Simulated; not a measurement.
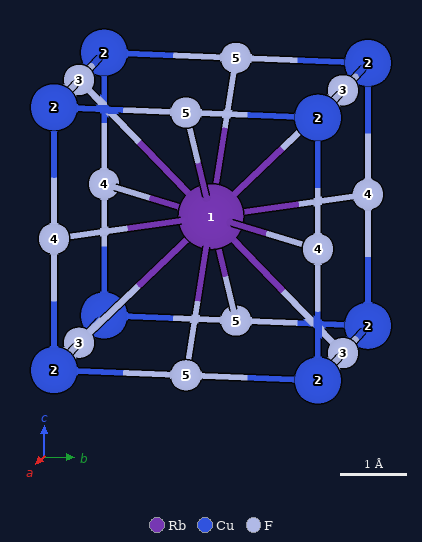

Figure 1. The structure as given in the input (ball-and-stick view of the cell of the calculation, seen slightly off an axis; atoms are numbered from 1 in the order of the input). An atom can appear more than once, as a periodic image.

# Run report: RbCuF3, single-point calculation

System: RbCuF3 (5 atoms in the cell).
Method: DFT PBE, scalar-relativistic, plane waves, PAW; levels and slopes on a dense k mesh at the converged density, spin-polarised.

The structure derives from a Materials Project entry. Figures and captions count atoms from 1; the log counts them from 0 in places.

## Input file
```yaml
crystal:
  lattice:
    - [4.06999474, 0.0, 0.0]
    - [0.0, 4.06999474, 0.0]
    - [0.0, 0.0, 4.06999474]
  atoms:
    - { symbol: Rb, position: [0.5, 0.5, 0.5] }
    - { symbol: Cu, position: [0.0, 0.0, 0.0], spin: 1.0 }
    - { symbol: F, position: [0.5, 0.0, 0.0] }
    - { symbol: F, position: [0.0, 0.0, 0.5] }
    - { symbol: F, position: [0.0, 0.5, 0.0] }
basis:
  ecutwfc: 420
kpoints:
  mp_grid: { grid: [10, 10, 10] }
hamiltonian:
  xc: pbe
  pseudopotentials: { kind: paw }
scf:
  occupations: { method: gaussian, width: 0.05 }
output:
  forces: true
  eigenvalues: true
  eigenstates:
    nscf_kmesh: { grid: [26, 26, 26] }
    top_band: c6
    de_dk: true
    localisation: true
  stress: true
  populations: true
checkpoint:
  write: ck
  compress: false
  write_wavefunctions: false
  write_every: 100000
magnetization:
  spin_polarized: true
```

Launched with:
```bash
dft run input.yaml --threads 2 --pin off --max-ram 5120MiB --backend cpu --events-out ev --progress --plain --runs-dir out
```

## Output
```
Engine: dft, aarch64-unknown-linux-gnu
Pseudopotentials: kind: paw
Pseudopotential: Rb, paw, valence charge 9, recommended cutoff 420 eV (normal), Rb.paw
Pseudopotential: Cu, paw, valence charge 19, recommended cutoff 420 eV (normal), Cu.paw
Pseudopotential: F, paw, valence charge 7, recommended cutoff 420 eV (normal), F.paw
Functional definition: PBE
  parameter kappa = 0.804
  parameter beta = 0.06672455060314922
  exchange = pbe_x(kappa = kappa, mu = beta*pi^2/3)
  correlation = pbe_c(beta = beta)
Crystal: 5 atoms, lattice volume = 67.419 Å³
Basis set: ecut = 420 eV, 1357 PW (Γ), exchange–correlation on 60×60×60 points (8 copies of the dense FFT grid, shifted against one another)
Bands: 30, of which v1, the nominal top of the filled ones, is band 25 counted from 1 (24 counted from 0)
Symmetry: 48 space group operations
Space group: Pm-3m (ITA 221), of the structure as read, at distance tolerance 4.1e-5 Å
Magnetic group: BNS 221.92 (UNI 1594), of the structure as read, at distance tolerance 4.1e-5 Å
k-points: 56 of 1000
Non-local potential: Rb, projectors of the file, l = 0: 3, l = 1: 2, l = 2: 2
Non-local potential: Cu, projectors of the file, l = 0: 3, l = 1: 2, l = 2: 3, l = 3: 1
Non-local potential: F, projectors of the file, l = 0: 2, l = 1: 2, l = 2: 1
PAW form: soft (Blöchl's): semilocal exchange-correlation on the pseudo side does not see the compensation charge
PAW one-centre angular grid: Rb, 110 points (default); XC on 64 Gauss nodes
PAW one-centre angular grid: Cu, 590 points (default); XC on 64 Gauss nodes
PAW one-centre angular grid: F, 110 points (default); XC on 64 Gauss nodes
Initial density: superposition of atomic densities (chi_scale 0.1, normalization cell, long waves kept (reshape's long-wave potential 0.00 eV rms))
Starting moments: Σ|m| = 1 μB on 1 of 5 sites
Initial wavefunctions: pseudopotential atomic-orbital guess
Functional: x = pbe(κ = 0.804, μ = 0.2195149727645171), c = pbe(β = 0.06672455060314922)
SCF iter   1: F=—  HF=-12325.824855 eV  |F-HF|=—  |Δ(HF+E_count)|=         —  Δρ=1.59e-1 (↑8.85e-2 ↓1.59e-1)  dr2=2.73e1  dr2_m=1.95e0  M=0.140 μB ∫|m|=0.150 μB  β_m=0.30  ethr=3.10e-3  ⟨swp⟩=6.3  Hψ=14638  notcnv=0
preconditioner: auto → Kerker (q_TF=auto, 2.587 Å⁻¹)  [metal: Δε(μ)=0.026 eV  Ē_g=15.558 eV  σ=0.050 eV  W_gap=0.28  n_scr=18 (ndim 8)  ℏωp=29.0 eV  f_vac=0.008  D(μ)=2.77/eV (n_scr^D=26)]
spin=Collinear: Kerker preconditioning applied to the charge; magnetization (m = ρ↑ − ρ↓) channel mixes plain (no charge-response kernel on spin).
SCF iter   2: F=—  HF=-12320.349627 eV  |F-HF|=—  |Δ(HF+E_count)|=    5.48e0  Δρ=4.32e-2 (↑3.32e-2 ↓4.32e-2)  dr2=2.92e0  dr2_m=3.64e-1  M=0.404 μB ∫|m|=0.409 μB  β_m=0.30  ethr=3.10e-3  ⟨swp⟩=3.1  Hψ=7979  notcnv=0  defer=127
SCF iter   3: F=—  HF=-12319.756703 eV  |F-HF|=—  |Δ(HF+E_count)|=   5.93e-1  Δρ=2.24e-2 (↑1.98e-2 ↓2.24e-2)  dr2=1.15e0  dr2_m=1.14e-1  M=0.461 μB ∫|m|=0.466 μB  β_m=0.30  ethr=3.10e-3  ⟨swp⟩=3.0  Hψ=6143  notcnv=0  defer=128
SCF iter   4: F=—  HF=-12319.628905 eV  |F-HF|=—  |Δ(HF+E_count)|=   1.28e-1  Δρ=1.54e-2 (↑1.54e-2 ↓9.97e-3)  dr2=4.31e-1  dr2_m=1.97e-2  M=0.511 μB ∫|m|=0.519 μB  β_m=1.00  ethr=2.34e-3  ⟨swp⟩=3.1  Hψ=6672  notcnv=0  defer=127
SCF iter   5: F=—  HF=-12319.563954 eV  |F-HF|=—  |Δ(HF+E_count)|=   6.50e-2  Δρ=1.03e-2 (↑7.81e-3 ↓1.03e-2)  dr2=2.30e-1  dr2_m=2.13e-3  M=0.536 μB ∫|m|=0.550 μB  β_m=1.00  ethr=8.80e-4  ⟨swp⟩=3.0  Hψ=6663  notcnv=0  defer=126
SCF iter   6: F=—  HF=-12319.496388 eV  |F-HF|=—  |Δ(HF+E_count)|=   6.76e-2  Δρ=4.00e-3 (↑3.79e-3 ↓4.00e-3)  dr2=4.94e-2  dr2_m=8.76e-4  M=0.531 μB ∫|m|=0.544 μB  β_m=0.30  ethr=4.68e-4  ⟨swp⟩=2.2  Hψ=4662  notcnv=0  defer=121
SCF iter   7: F=—  HF=-12319.497143 eV  |F-HF|=—  |Δ(HF+E_count)|=   7.55e-4  Δρ=9.05e-3 (↑4.37e-3 ↓9.05e-3)  dr2=5.77e-2  dr2_m=4.02e-3  M=0.516 μB ∫|m|=0.529 μB  β_m=0.30  ethr=1.01e-4  ⟨swp⟩=2.6  Hψ=6044  notcnv=0  defer=123
SCF iter   8: F=—  HF=-12319.500680 eV  |F-HF|=—  |Δ(HF+E_count)|=   3.54e-3  Δρ=3.96e-3 (↑1.62e-3 ↓3.96e-3)  dr2=1.02e-2  dr2_m=1.23e-3  M=0.521 μB ∫|m|=0.535 μB  β_m=0.30  ethr=1.01e-4  ⟨swp⟩=1.9  Hψ=3920  notcnv=0  defer=125
SCF iter   9: F=—  HF=-12319.497848 eV  |F-HF|=—  |Δ(HF+E_count)|=   2.83e-3  Δρ=1.10e-3 (↑1.10e-3 ↓9.95e-4)  dr2=5.36e-4  dr2_m=4.20e-4  M=0.525 μB ∫|m|=0.538 μB  β_m=0.30  ethr=2.08e-5  ⟨swp⟩=1.1  Hψ=3243  notcnv=0  defer=125
SCF iter  10: F=—  HF=-12319.498258 eV  |F-HF|=—  |Δ(HF+E_count)|=   4.10e-4  Δρ=1.56e-3 (↑1.56e-3 ↓9.59e-4)  dr2=1.57e-3  dr2_m=9.57e-5  M=0.528 μB ∫|m|=0.541 μB  β_m=0.30  ethr=1.09e-6  ⟨swp⟩=2.0  Hψ=6010  notcnv=0  defer=125
Mixer restart at iter 10: flushing history
spin-set hold released at iteration 10 (site moments contracting): the magnetisation degrees of freedom join the quasi-Newton model from the next iteration; the mixer history was flushed
SCF iter  11: F=—  HF=-12319.499045 eV  |F-HF|=—  |Δ(HF+E_count)|=   7.87e-4  Δρ=1.18e-3 (↑1.18e-3 ↓8.47e-4)  dr2=1.19e-3  dr2_m=4.30e-5  M=0.529 μB ∫|m|=0.543 μB  β_m=0.65  ethr=1.09e-6  ⟨swp⟩=1.1  Hψ=3285  notcnv=0  defer=125
SCF iter  12: F=—  HF=-12319.499522 eV  |F-HF|=—  |Δ(HF+E_count)|=   4.77e-4  Δρ=4.12e-4 (↑3.42e-4 ↓4.12e-4)  dr2=1.47e-4  dr2_m=3.17e-6  M=0.532 μB ∫|m|=0.547 μB  β_m=0.57  ethr=1.09e-6  ⟨swp⟩=2.0  Hψ=6030  notcnv=0  defer=125
SCF iter  13: F=—  HF=-12319.499511 eV  |F-HF|=—  |Δ(HF+E_count)|=   1.12e-5  Δρ=1.50e-4 (↑8.31e-5 ↓1.50e-4)  dr2=4.90e-5  dr2_m=2.39e-6  M=0.533 μB ∫|m|=0.547 μB  β_m=0.59  ethr=2.99e-7  ⟨swp⟩=2.0  Hψ=6196  notcnv=0  defer=125
SCF iter  14: F=—  HF=-12319.498938 eV  |F-HF|=—  |Δ(HF+E_count)|=   5.73e-4  Δρ=5.51e-5 (↑4.41e-5 ↓5.51e-5)  dr2=1.10e-5  dr2_m=4.93e-7  M=0.532 μB ∫|m|=0.547 μB  β_m=0.79  ethr=1.00e-7  ⟨swp⟩=2.0  Hψ=4854  notcnv=0  defer=125
SCF iter  15: F=—  HF=-12319.498941 eV  |F-HF|=—  |Δ(HF+E_count)|=   2.48e-6  Δρ=2.22e-5 (↑2.22e-5 ↓1.86e-5)  dr2=2.33e-6  dr2_m=1.31e-8  M=0.532 μB ∫|m|=0.547 μB  β_m=0.89  ethr=2.25e-8  ⟨swp⟩=2.0  Hψ=4719  notcnv=0  defer=125
SCF iter  16: F=—  HF=-12319.498938 eV  |F-HF|=—  |Δ(HF+E_count)|=   2.75e-6  Δρ=1.51e-5 (↑1.51e-5 ↓1.46e-5)  dr2=6.76e-7  dr2_m=6.73e-9  M=0.532 μB ∫|m|=0.547 μB  β_m=0.90  ethr=4.75e-9  ⟨swp⟩=2.1  Hψ=5103  notcnv=0  defer=125
SCF iter  17: F=—  HF=-12319.498938 eV  |F-HF|=—  |Δ(HF+E_count)|=   8.33e-8  Δρ=1.11e-5 (↑5.47e-6 ↓1.11e-5)  dr2=1.46e-7  dr2_m=7.14e-9  M=0.532 μB ∫|m|=0.547 μB  β_m=0.93  ethr=1.38e-9  ⟨swp⟩=2.1  Hψ=4948  notcnv=0  defer=125
SCF iter  18: F=—  HF=-12319.498938 eV  |F-HF|=—  |Δ(HF+E_count)|=   4.02e-8  Δρ=1.80e-6 (↑1.55e-6 ↓1.80e-6)  dr2=3.56e-9  dr2_m=8.40e-10  M=0.532 μB ∫|m|=0.547 μB  β_m=0.97  ethr=2.97e-10  ⟨swp⟩=2.5  Hψ=5594  notcnv=0  defer=125
SCF iter  19: F=—  HF=-12319.498938 eV  |F-HF|=—  |Δ(HF+E_count)|=   2.64e-9  Δρ=4.22e-7 (↑3.16e-7 ↓4.22e-7)  dr2=2.28e-10  dr2_m=3.11e-11  M=0.532 μB ∫|m|=0.547 μB  β_m=0.98  ethr=7.26e-12  ⟨swp⟩=2.0  Hψ=5088  notcnv=0  defer=125
SCF iter  20: F=—  HF=-12319.498938 eV  |F-HF|=—  |Δ(HF+E_count)|=   1.20e-9  Δρ=7.25e-8 (↑7.25e-8 ↓6.74e-8)  dr2=1.08e-11  dr2_m=8.09e-13  M=0.532 μB ∫|m|=0.547 μB  β_m=0.99  ethr=1.00e-12  ⟨swp⟩=2.0  Hψ=4679  notcnv=0  defer=125
SCF iter  21: F=-12319.498938 eV  HF=-12319.498938 eV  |F-HF|=1.82e-12  |Δ(HF+E_count)|=  2.73e-11  Δρ=2.55e-8 (↑1.31e-8 ↓2.55e-8)  dr2=4.87e-13  dr2_m=1.29e-13  M=0.532 μB ∫|m|=0.547 μB  ethr=1.00e-12  ⟨swp⟩=12.4  Hψ=17092  notcnv=0
SCF 1 converged in 21 iterations: F = -12319.498938 eV  dr2 = 4.87e-13
  greatest PAW one-centre occupation: 1.000 electrons in one spin orbital (limit 2), on the Cu atom at site 1 (counted from 0), in its partial waves of l = 0
```

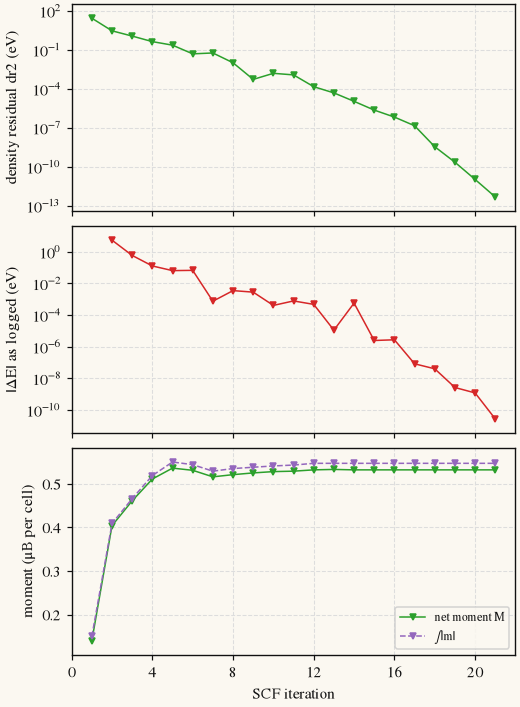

Figure 2. Convergence of the self-consistent field: density residual dr2, size of the energy change and magnetic moment against the SCF iteration. The residual comes down, with one marked jump up, by a factor of about 3, at step 10. The net moment goes from 0.1 to 0.5 μB per cell.

```
NSCF: frozen V_eff on 560 k-points
SCF converged after 21 iterations
Magnetization: 0.5324 μB (24.7662 up, 24.2338 down)
Absolute magnetization: 0.5459 μB (∫|ρ↑−ρ↓|, with the PAW one-centre terms)
Spin contamination: 0.0008 ħ² per cell (⟨S²⟩ above its minimum at these occupations)
Per-site moments (μB) at R_I (Å): [(-0.0004659630564443673, 1.1871423630196267), (0.3973984235027912, 0.839436415125), (0.04441479116988342, 0.839436415125), (0.044414791169883214, 0.839436415125), (0.04441479116988336, 0.839436415125)]
Free energy (F): -12319.498938 eV
Harris-Foulkes:  -12319.498938 eV  (|F-HF|=1.82e-12)
Internal energy: -12319.497882 eV  (E = F + TS)
E sigma→0 (E₀):  -12319.498410 eV
Entropy (-TS):   -0.001056 eV (-0.211 meV/atom)
Fermi energy:    6.588189 eV
--- Per-component energies (eV) ---
  E_band       = -634.872684
  E_kinetic    = 1109.649531
  E_local      = -7925.533229  (includes V_loc(G=0)·N_el)
  E_nonlocal   = 788.572228
  E_hartree    = 3319.751685
  E_xc         = -458.947751
  E_vxc        = -558.500345  (∫ρ·V_xc dr)
  E_paw        = -4883.622770  (= ΣΔE_a)
  E_vpaw       = -688.571089  (= ΣTr[D̂ρ^β])
  E_aug_tail   = 0.006815  (compensation charges beyond the density's cutoff)
  E_ewald      = -4269.374389
  E_smearing   = -0.001056  (= −TS)
  E_closure    = 0.000000  (closes the sum)
  Σ components = -12319.498938   (vs F -12319.498938, Δ=0.00e0)
--- Forces (eV/Å), atoms counted from 1 ---
  atom   1  Rb     0.00000000    -0.00000000    -0.00000000
  atom   2  Cu    -0.00000000     0.00000000     0.00000000
  atom   3  F      0.00000000    -0.00000000    -0.00000000
  atom   4  F      0.00000000     0.00000000     0.00000000
  atom   5  F      0.00000000    -0.00000000     0.00000000
  max |Σ_I F_I| component: 3.74e-29 eV/Å
--- Stress (GPa, compression-positive) ---
        4.384115       0.000000       0.000000
        0.000000       4.384115      -0.000000
        0.000000      -0.000000       4.384115
  P = ⅓ Tr σ = 4.3841 GPa (43.841 kbar)
--- Band table (eV; the first three rows and the last of 112) ---
  k-point 0 ↑: bands = ["-105.6116", "-62.9866", "-62.9866", "-62.9866", "-17.8847", "-15.9136", "-15.5076", "-15.5076", "-1.9919", "-1.9919", "-1.9919", "1.6637", "1.6637", "1.6637", "3.4112", "3.4112", "3.4112", "3.7635", "3.7635", "3.7635", "4.5698", "4.5698", "4.5698", "4.6725", "4.6725", "10.2767", "14.1408", "14.1408", "16.2146", "17.1988"]
  k-point 1 ↑: bands = ["-105.6116", "-62.9866", "-62.9866", "-62.9866", "-17.8728", "-15.9134", "-15.5174", "-15.5069", "-1.9871", "-1.9761", "-1.9761", "1.5529", "1.6599", "1.6599", "3.3524", "3.3524", "3.3892", "3.5970", "3.7131", "3.7131", "4.5707", "4.6582", "4.6582", "4.6727", "4.8534", "10.4710", "14.2352", "14.2826", "16.2707", "17.1834"]
  k-point 2 ↑: bands = ["-105.6116", "-62.9866", "-62.9866", "-62.9866", "-17.8411", "-15.9152", "-15.5416", "-15.5052", "-1.9740", "-1.9338", "-1.9338", "1.2858", "1.6472", "1.6472", "3.2106", "3.2106", "3.2934", "3.3326", "3.6178", "3.6178", "4.5729", "4.6731", "4.8434", "4.8434", "5.1771", "11.0100", "14.4898", "14.6143", "16.4639", "17.1452"]
  k-point 55 ↓: bands = ["-105.1016", "-62.4898", "-62.4898", "-62.4898", "-17.6547", "-15.5584", "-15.5584", "-15.5584", "-2.4103", "-2.4103", "-2.4103", "-0.2689", "1.4374", "1.4374", "2.5809", "2.5809", "2.5809", "4.0127", "4.0127", "4.0127", "5.6349", "5.6349", "5.6349", "7.4325", "7.4325", "14.1485", "14.1485", "14.1485", "16.5707", "19.0996"]
--- Löwdin populations: 5 sites ---
  site symbol       q [e]    m [muB]
     0     Rb      8.1632    -0.0005
     1     Cu     17.7175     0.3728
     2      F      7.6416     0.0519
     3      F      7.6416     0.0519
     4      F      7.6416     0.0519
  spilling = 0.003968 (of n_electrons = 49.000000)
--- Fermi surface from the table of eigenstates, both spin states counted (twice the sheets' area in a run without spin) ---
  How far the three rows differ hints at the mesh's error and does not bound it.
  reading                E - E_F (eV)   area (Å⁻²)  resistivity times mean free path along x, y, z (Ω·m²), under one mean free path over the surface
  by tetrahedra               -0.0213       14.620  2.0911e-15  2.0911e-15  2.0911e-15
  by the states' slopes       -0.0188       14.606  2.0931e-15  2.0931e-15  2.0931e-15
  on every second point       -0.0262       14.472  2.1124e-15  2.1124e-15  2.1124e-15
```

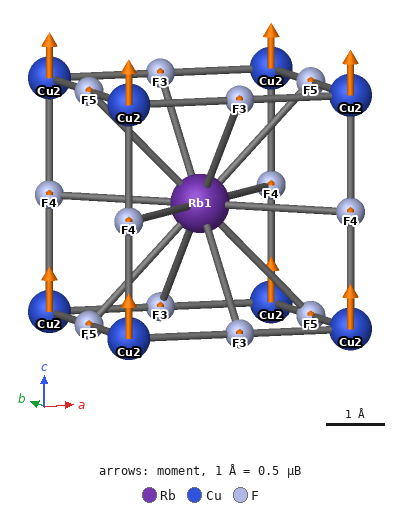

Figure 3. Magnetic moments of the sites as orange arrows (ball-and-stick view of the cell of the calculation, seen slightly off an axis; atoms are numbered from 1 in the order of the input); small moments hardly show. The run is collinear, so the axis drawn is arbitrary. Site moments: Cu2 (0.40 μB). They are counted near the atoms and needn't add up to the moment of the cell.

## Results in brief

```csv
quantity,value
outcome,converged
space group (tolerance 0.01 Å),Pm-3m (221)
electrons treated,49
free energy,−12319.4989 eV
Fermi energy,6.588 eV
net moment of the cell,0.53 μB
integrated absolute moment,0.55 μB
pressure,4.38 GPa
largest force (length of the vector),under 0.001 eV/Å
hardware,"2 threads of Arm Neoverse N1, 98 GiB of memory available, shared host"
wall time,1.8 min (CPU time 3.5 min)
peak memory,1.1 GiB
```
